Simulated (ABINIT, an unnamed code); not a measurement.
# NbC (Niobocarbide): phonons by linear response, part 3 of 4

Aim: the phonon dispersion of NbC (Niobocarbide), checked by a second program.

ABINIT 10.8.3; DFT PBE, scalar-relativistic, plane waves, PseudoDojo norm-conserving pseudopotentials.

So far. Step 4 (Ground state): The cell stands at -0.75 GPa: the relaxation ran with a smoothed and higher cutoff, and the difference is a stress of the finite basis. Step 5 (Zone-centre response): The acoustic modes at Γ come out as far as 6.5 cm⁻¹ from zero, where they should vanish, a small numerical error. The relaxed cell has a = 4.486 Å (conventional setting).

### Step 7. Dispersion

anaddb transforms the dynamical matrices to force constants and back along the path; points of the mesh come back as solved, but for the sum rule and, in polar crystals, the LO-TO term at Γ; the rest is interpolation.

File anaddb.abi:

```
ddb_filepath "all_DDB"
output_file "anaddb.abo"
outdata_prefix "anaddb"
ifcflag 1
ngqpt 2 2 2
nqshft 1
q1shft 0.0 0.0 0.0
asr 1
chneut 0
dipdip 0
dipquad 0
quadquad 0
enunit 0
eivec 0
nph1l 62
qph1l 
    0.0 0.0 0.0 1.0
    0.05 0.0 0.05 1.0
    0.1 0.0 0.1 1.0
    0.15 0.0 0.15 1.0
    0.2 0.0 0.2 1.0
    0.25 0.0 0.25 1.0
    0.3 0.0 0.3 1.0
    0.35 0.0 0.35 1.0
    0.4 0.0 0.4 1.0
    0.45 0.0 0.45 1.0
    0.5 0.0 0.5 1.0
    0.5125 0.025 0.5125 1.0
    0.525 0.05 0.525 1.0
    0.5375 0.075 0.5375 1.0
    0.55 0.1 0.55 1.0
    0.5625 0.125 0.5625 1.0
    0.575 0.15 0.575 1.0
    0.5875 0.175 0.5875 1.0
    0.6 0.2 0.6 1.0
    0.6125 0.225 0.6125 1.0
    0.625 0.25 0.625 1.0
    0.375 0.375 0.75 1.0
    0.3375 0.3375 0.675 1.0
    0.3 0.3 0.6 1.0
    0.2625 0.2625 0.525 1.0
    0.225 0.225 0.45 1.0
    0.1875 0.1875 0.375 1.0
    0.15 0.15 0.3 1.0
    0.1125 0.1125 0.225 1.0
    0.075 0.075 0.15 1.0
    0.0375 0.0375 0.075 1.0
    0.0 0.0 0.0 1.0
    0.05 0.05 0.05 1.0
    0.1 0.1 0.1 1.0
    0.15 0.15 0.15 1.0
    0.2 0.2 0.2 1.0
    0.25 0.25 0.25 1.0
    0.3 0.3 0.3 1.0
    0.35 0.35 0.35 1.0
    0.4 0.4 0.4 1.0
    0.45 0.45 0.45 1.0
    0.5 0.5 0.5 1.0
    0.5 0.475 0.525 1.0
    0.5 0.45 0.55 1.0
    0.5 0.425 0.575 1.0
    0.5 0.4 0.6 1.0
    0.5 0.375 0.625 1.0
    0.5 0.35 0.65 1.0
    0.5 0.325 0.675 1.0
    0.5 0.3 0.7 1.0
    0.5 0.275 0.725 1.0
    0.5 0.25 0.75 1.0
    0.5 0.225 0.725 1.0
    0.5 0.2 0.7 1.0
    0.5 0.175 0.675 1.0
    0.5 0.15 0.65 1.0
    0.5 0.125 0.625 1.0
    0.5 0.1 0.6 1.0
    0.5 0.075 0.575 1.0
    0.5 0.05 0.55 1.0
    0.5 0.025 0.525 1.0
    0.5 0.0 0.5 1.0
```

File mrgddb.in:

```
all_DDB
merged
3
dfpt_gammao_DDB
dfpt_qo_DS1_DDB
dfpt_qo_DS2_DDB
```

On the command line:

```sh
$ mrgddb < mrgddb.in > mrgddb.log
$ OMP_NUM_THREADS=1 anaddb anaddb.abi > anaddb.log
```

anaddb.abo, the main output file:

```text
[banners, grids, parts of the stress and lines that vanish by symmetry left out]
-outvars_anaddb: echo values of input variables ----------------------

 Flags :
[...]
Phonon wavevector (reduced coordinates) :  0.00000  0.00000  0.00000
 Phonon energies in Hartree :
[...]
Phonon frequencies in cm-1    :
-  0.000000E+00  0.000000E+00  0.000000E+00  5.179691E+02  5.179691E+02
-  5.179691E+02
[...]
Phonon wavevector (reduced coordinates) :  0.05000  0.00000  0.05000
 Phonon energies in Hartree :
[...]
Phonon frequencies in cm-1    :
-  2.493089E+01  2.493089E+01  4.253694E+01  5.203036E+02  5.203036E+02
-  5.206095E+02
[...]
Phonon wavevector (reduced coordinates) :  0.10000  0.00000  0.10000
 Phonon energies in Hartree :
[...]
Phonon frequencies in cm-1    :
-  4.912898E+01  4.912898E+01  8.196013E+01  5.266067E+02  5.266067E+02
-  5.280987E+02
[...]
Phonon wavevector (reduced coordinates) :  0.15000  0.00000  0.15000
 Phonon energies in Hartree :
[...]
Phonon frequencies in cm-1    :
-  7.279691E+01  7.279691E+01  1.164808E+02  5.349514E+02  5.349514E+02
-  5.390643E+02
[...]
Phonon wavevector (reduced coordinates) :  0.20000  0.00000  0.20000
 Phonon energies in Hartree :
[...]
Phonon frequencies in cm-1    :
-  9.681880E+01  9.681880E+01  1.460065E+02  5.427699E+02  5.427699E+02
-  5.512894E+02
  Phonon wavevector (reduced coordinates) :  0.25000  0.00000  0.25000
 Phonon energies in Hartree :
[...]
Phonon frequencies in cm-1    :
-  1.216024E+02  1.216024E+02  1.713487E+02  5.477671E+02  5.477671E+02
-  5.623613E+02
  Phonon wavevector (reduced coordinates) :  0.30000  0.00000  0.30000
 Phonon energies in Hartree :
[...]
Phonon frequencies in cm-1    :
-  1.463050E+02  1.463050E+02  1.930825E+02  5.487669E+02  5.487669E+02
-  5.705734E+02
  Phonon wavevector (reduced coordinates) :  0.35000  0.00000  0.35000
 Phonon energies in Hartree :
[...]
Phonon frequencies in cm-1    :
-  1.690085E+02  1.690085E+02  2.110232E+02  5.461176E+02  5.461176E+02
-  5.754486E+02
  Phonon wavevector (reduced coordinates) :  0.40000  0.00000  0.40000
 Phonon energies in Hartree :
[...]
Phonon frequencies in cm-1    :
-  1.873895E+02  1.873895E+02  2.244812E+02  5.415248E+02  5.415248E+02
-  5.776193E+02
  Phonon wavevector (reduced coordinates) :  0.45000  0.00000  0.45000
 Phonon energies in Hartree :
[...]
Phonon frequencies in cm-1    :
-  1.993628E+02  1.993628E+02  2.327890E+02  5.373701E+02  5.373701E+02
-  5.782426E+02
  Phonon wavevector (reduced coordinates) :  0.50000  0.00000  0.50000
 Phonon energies in Hartree :
[...]
Phonon frequencies in cm-1    :
-  2.035188E+02  2.035188E+02  2.355888E+02  5.357137E+02  5.357137E+02
-  5.783220E+02
  Phonon wavevector (reduced coordinates) :  0.51250  0.02500  0.51250
 Phonon energies in Hartree :
[...]
Phonon frequencies in cm-1    :
-  2.033327E+02  2.034923E+02  2.352559E+02  5.358850E+02  5.361783E+02
-  5.784689E+02
  Phonon wavevector (reduced coordinates) :  0.52500  0.05000  0.52500
 Phonon energies in Hartree :
[...]
Phonon frequencies in cm-1    :
-  2.027739E+02  2.034071E+02  2.342602E+02  5.363941E+02  5.375593E+02
-  5.789039E+02
  Phonon wavevector (reduced coordinates) :  0.53750  0.07500  0.53750
 Phonon energies in Hartree :
[...]
Phonon frequencies in cm-1    :
-  2.018414E+02  2.032465E+02  2.326107E+02  5.372274E+02  5.398180E+02
-  5.796094E+02
[...]
Phonon wavevector (reduced coordinates) :  0.50000  0.47500  0.52500
 Phonon energies in Hartree :
[...]
Phonon frequencies in cm-1    :
-  1.082369E+02  1.087397E+02  1.598962E+02  5.791165E+02  5.798954E+02
-  6.426261E+02
  Phonon wavevector (reduced coordinates) :  0.50000  0.45000  0.55000
 Phonon energies in Hartree :
[...]
Phonon frequencies in cm-1    :
-  1.160426E+02  1.178270E+02  1.636498E+02  5.768505E+02  5.798735E+02
-  6.386386E+02
  Phonon wavevector (reduced coordinates) :  0.50000  0.42500  0.57500
 Phonon energies in Hartree :
[...]
Phonon frequencies in cm-1    :
-  1.273171E+02  1.306893E+02  1.692692E+02  5.733798E+02  5.798427E+02
-  6.323165E+02
  Phonon wavevector (reduced coordinates) :  0.50000  0.40000  0.60000
 Phonon energies in Hartree :
[...]
Phonon frequencies in cm-1    :
-  1.403694E+02  1.452189E+02  1.759723E+02  5.691327E+02  5.798095E+02
-  6.241319E+02
  Phonon wavevector (reduced coordinates) :  0.50000  0.37500  0.62500
 Phonon energies in Hartree :
[...]
Phonon frequencies in cm-1    :
-  1.537587E+02  1.597039E+02  1.829141E+02  5.646440E+02  5.797803E+02
-  6.147182E+02
  Phonon wavevector (reduced coordinates) :  0.50000  0.35000  0.65000
 Phonon energies in Hartree :
[...]
Phonon frequencies in cm-1    :
-  1.663879E+02  1.728898E+02  1.892997E+02  5.604851E+02  5.797593E+02
-  6.048451E+02
[...]
Phonon wavevector (reduced coordinates) :  0.50000  0.02500  0.52500
 Phonon energies in Hartree :
[...]
Phonon frequencies in cm-1    :
-  2.032374E+02  2.033784E+02  2.349260E+02  5.361434E+02  5.365500E+02
-  5.786127E+02
  Phonon wavevector (reduced coordinates) :  0.50000  0.00000  0.50000
 Phonon energies in Hartree :
[...]
Phonon frequencies in cm-1    :
-  2.035188E+02  2.035188E+02  2.355888E+02  5.357137E+02  5.357137E+02
-  5.783220E+02
-
```

This step gave:

```
lowest frequency on the path : 0 cm⁻¹
```

Anaddb. Phonon branches along the path, in cm⁻¹:

| point | branch 1 | branch 2 | branch 3 | branch 4 | branch 5 | branch 6 |
| --- | --- | --- | --- | --- | --- | --- |
| Γ | 0 | 0 | 0 | 518 | 518 | 518 |
| X | 204 | 204 | 236 | 536 | 536 | 578 |
| U | 185 | 198 | 205 | 549 | 572 | 589 |
| jump to K | 185 | 198 | 205 | 549 | 572 | 589 |
| Γ | 0 | 0 | 0 | 518 | 518 | 518 |
| L | 105 | 105 | 159 | 580 | 580 | 644 |
| W | 196 | 199 | 199 | 554 | 580 | 580 |
| X | 204 | 204 | 236 | 536 | 536 | 578 |

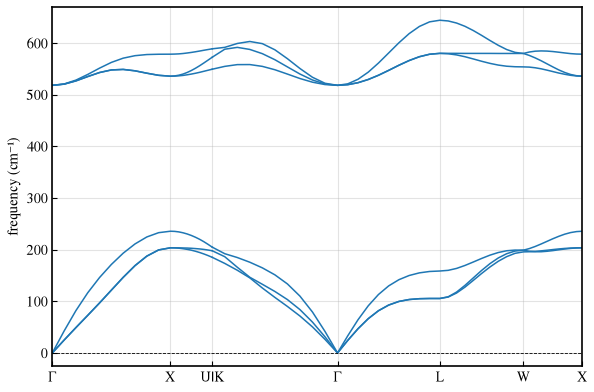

Phonon branches along the path.

All branches are real along the path.

### Step 8. Density of states

Sums over the zone need many more wavevectors than were solved, so the interpolation is sampled on a dense mesh.

File anaddb.abi:

```
ddb_filepath "all_DDB"
output_file "anaddb.abo"
outdata_prefix "anaddb"
ifcflag 1
ngqpt 2 2 2
nqshft 1
q1shft 0.0 0.0 0.0
asr 1
chneut 0
dipdip 0
dipquad 0
quadquad 0
prtdos 2
ng2qpt 17 17 17
dosdeltae 4.5563e-06
ntemper 11
temperinc 100.0
tempermin 0.0
```

On the command line:

```sh
$ OMP_NUM_THREADS=1 anaddb anaddb.abi > anaddb.log
```

anaddb.abo, the main output file:

```text
-outvars_anaddb: echo values of input variables ----------------------

 Flags :
     ifcflag         1
 Miscellaneous information :
         asr         1
      chneut         0
 Interatomic Force Constants Inputs :
      dipdip         0
     dipquad         0
    quadquad         0
      ifcana         0
      ifcout         0
 Description of grid 1 :
        brav         1
       ngqpt         2         2         2
      nqshft         1
      q1shft
                     0.00000000E+00  0.00000000E+00  0.00000000E+00
 Phonon DOS information :
   dosdeltae  4.55630000E-06
    dossmear  4.55633525E-06
 Description of grid 2 (Fourier interp. or BZ sampling):
      ng2qpt        17        17        17
      ngrids         4
      q2shft         0.00000000E+00  0.00000000E+00  0.00000000E+00

================================================================================

 read the DDB information and perform some checks

  ==== Info on the Cryst% object ====
 Real(R)+Recip(G) space primitive vectors, cartesian coordinates (Bohr,Bohr^-1):
 R(1)=  0.0000000  4.2389231  4.2389231  G(1)= -0.1179545  0.1179545  0.1179545
 R(2)=  4.2389231  0.0000000  4.2389231  G(2)=  0.1179545 -0.1179545  0.1179545
 R(3)=  4.2389231  4.2389231  0.0000000  G(3)=  0.1179545  0.1179545 -0.1179545
 Unit cell volume ucvol=  1.5233392E+02 bohr^3
 Angles (23,13,12)=  6.00000000E+01  6.00000000E+01  6.00000000E+01 degrees
 Time-reversal symmetry is present
 Reduced atomic positions [iatom, xred, symbol]:
    1)    0.0000000  0.0000000  0.0000000  Nb
    2)    0.5000000  0.5000000  0.5000000   C

 DDB file with 3 blocks has been read.

================================================================================

 Calculation of the interatomic forces

       Homogeneous q point set in the B.Z.
 Grid q points  :        8
  1)   0.00000000E+00  0.00000000E+00  0.00000000E+00
  2)   5.00000000E-01  0.00000000E+00  0.00000000E+00
  3)   0.00000000E+00  5.00000000E-01  0.00000000E+00
  4)   5.00000000E-01  5.00000000E-01  0.00000000E+00
  5)   0.00000000E+00  0.00000000E+00  5.00000000E-01
  6)   5.00000000E-01  0.00000000E+00  5.00000000E-01
  7)   0.00000000E+00  5.00000000E-01  5.00000000E-01
  8)   5.00000000E-01  5.00000000E-01  5.00000000E-01

 The interatomic forces have been obtained

================================================================================

 Calculation of phonon density of states

 Average speed of sound partial sums:     0.1697683540E-02 (at units)
-                                   =           3.7140 [km/s]

 Debye frequency from partial sums:     0.1239010142E-02 (Ha)
-                                 =     0.8152295109E+01 (THz)
-Debye temperature from partial sums:     0.3912484584E+03 (K)

 Average speed of sound:     0.2147466500E-02 (at units)
-                      =           4.6980 [km/s]

 Debye frequency from DOS:     0.1567272528E-02 (Ha)
-                        =     0.1031215785E+02 (THz)
-Debye temperature from DOS:     0.4949055213E+03 (K)

-
```

Read from the output:

```
share of modes beyond 3i cm⁻¹ on the dense interpolated mesh : 0
```

The phonon density of states has structure finer than the step of the table below, so its rows give means over 50 cm⁻¹, whole bins alone (the curve runs from -30 to 674 cm⁻¹). Peaks (cm⁻¹: height): 194.0: 0.0386, 558.0: 0.0669, 578.0: 0.0554.

Tetrahedra. Phonon density of states against wavenumber; means over each step:

| wavenumber (cm⁻¹) | phonon density of states (1/cm⁻¹/cell) |
| --- | --- |
| 0 | 1.5e-5 |
| 50 | 0.00127 |
| 100 | 0.0107 |
| 150 | 0.0253 |
| 200 | 0.0222 |
| 250 | 4.7e-4 |
| 300 | 0 |
| 350 | 0 |
| 400 | 0 |
| 450 | 0 |
| 500 | 2.9e-4 |
| 550 | 0.0343 |
| 600 | 0.0242 |

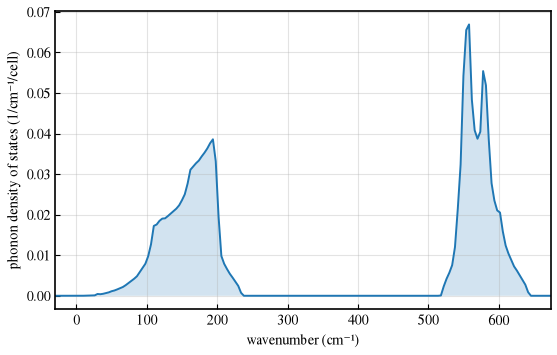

Phonon density of states against wavenumber.

(Continued in part 4 of 4.)

[Host names and launcher messages were left out of these logs when they were recorded.]

[Logs are printed without paths, hosts, clocks, repeated set-up lines and the standing remarks that a program may print on its own settings, such as how far it seeks lower states.]

[Hosts, paths, dates, database ids (printed as entryN), source tags and the programs' standing remarks are cut or masked in the printed files.]
